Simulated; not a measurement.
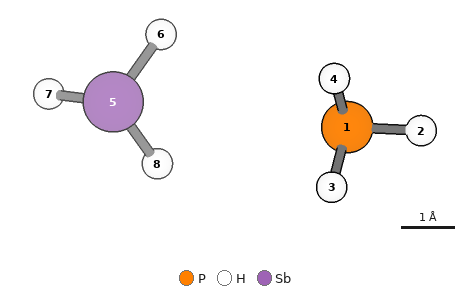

The input geometry (ball-and-stick view, seen at a tilt; atoms are numbered from 1 in the order of the input). Sticks mark near contacts. Bond lengths as drawn: H–P 1.42 Å and H–Sb 1.71 Å.

**Single-point calculation, with input and output: SbPH6**

- system: SbPH6
- method: RKS wB97M-V/def2-TZVPPD

The geometry: rigid move from PBE0-D4/def2-TZVP.

**The input**
```yaml
crystal:
  periodic: [false, false, false]
  atoms:
    - {symbol: P, position_ang: [0.239792, 0.196132, -1.737865]}
    - {symbol: H, position_ang: [0.484522, 0.984114, -2.892984]}
    - {symbol: H, position_ang: [-0.853345, -0.490766, -2.325570]}
    - {symbol: H, position_ang: [1.178248, -0.801326, -2.107326]}
    - {symbol: Sb, position_ang: [-0.501517, -0.537331, 3.699693]}
    - {symbol: H, position_ang: [0.862265, 0.479661, 3.817990]}
    - {symbol: H, position_ang: [-0.712422, -0.534012, 5.400120]}
    - {symbol: H, position_ang: [-1.551079, 0.794501, 3.518063]}
basis:
  gaussian: {orbitals: "def2-TZVPPD.json"}
hamiltonian: {xc: {name: wB97M-V}}
```

Run as:
```bash
dft run in.yaml --threads 4 --pin off --events-out ev --progress --plain --max-ram 9574MiB
```

**The program's output**
```
Functional definition: wB97M-V
  name "wB97M-V"
  cite "Mardirossian & Head-Gordon, J. Chem. Phys. 144, 214110 (2016) doi:10.1063/1.4952647"
  cite "Becke, J. Chem. Phys. 107, 8554 (1997) doi:10.1063/1.475007"
  cite "Vydrov & Van Voorhis, J. Chem. Phys. 133, 244103 (2010) doi:10.1063/1.3521275"
  # Of w^i u^j: cxij and so on, Table III.
  parameter omega = 0.3/bohr
  parameter cx = 0.15
  parameter cx01 = 1.007
  parameter cx10 = 0.259
  parameter css00 = 0.443
  parameter css04 = -1.437
  parameter css10 = -4.535
  parameter css20 = -3.390
  parameter css43 = 4.278
  parameter cos00 = 1.000
  parameter cos10 = 1.358
  parameter cos20 = 2.924
  parameter cos21 = -8.812
  parameter cos60 = -1.390
  parameter cos61 = 9.142
  parameter b = 6.0
  parameter c = 0.01
  gx(w, u) = 1 - cx + cx01*u + cx10*w
  gss(w, u) = css00 + css04*u^4 + css10*w + css20*w^2 + css43*w^4*u^3
  gos(w, u) = cos00 + cos10*w + (cos20 + cos21*u)*w^2 + (cos60 + cos61*u)*w^6
  exchange = spin_sum(e_x_unif_sr(omega)*gx(b97_w, b97_u_x)) + cx*exact_x_sr(omega) + exact_x_lr(omega)
  correlation = spin_sum(e_c_pw_mod_same_spin*gss(b97_w, b97_u_same))
      + integral(e_c_pw_mod_opposite_spin*gos(b97_w_opposite, b97_u_opposite)) + vv10(b, c)
1142 factors; their error is unknown
336 factors; integrals over basis functions are off by at most 2.5e-5 eV
mean field evaluation 1: about -15920.7189 eV, gradient 8.8e0 eV
mean field evaluation 2: about -15921.0114 eV, gradient 3.7e0 eV
mean field evaluation 4: about -15921.0516 eV, gradient 2.2e-1 eV
mean field evaluation 8: about -15921.1510 eV, gradient 9.7e-2 eV
mean field evaluation 16: about -15921.1510 eV, gradient 2.5e-5 eV
mean field -15921.15097652 eV, -585.0915066435 hartree, gradient 2.5e-5 eV, S^2 0.000000; 0 other end points of the search recorded, 0 dependent functions left out
reference -15921.15104235 eV, -585.0915090625 hartree; 22, 22 occupied and 184, 184 virtual orbitals, 1142 factors
Total energy: -15921.15104235 eV, -585.0915090625 hartree
```

**Summary**

```csv
quantity,value
outcome,converged
total energy,−15921.1510 eV
SCF solution under orbital rotations,stable
hardware,"4 threads of Arm Neoverse V1, 23 GiB of memory available, shared host"
wall time,4.9 s (CPU time 19 s)
peak memory,0.44 GiB
```
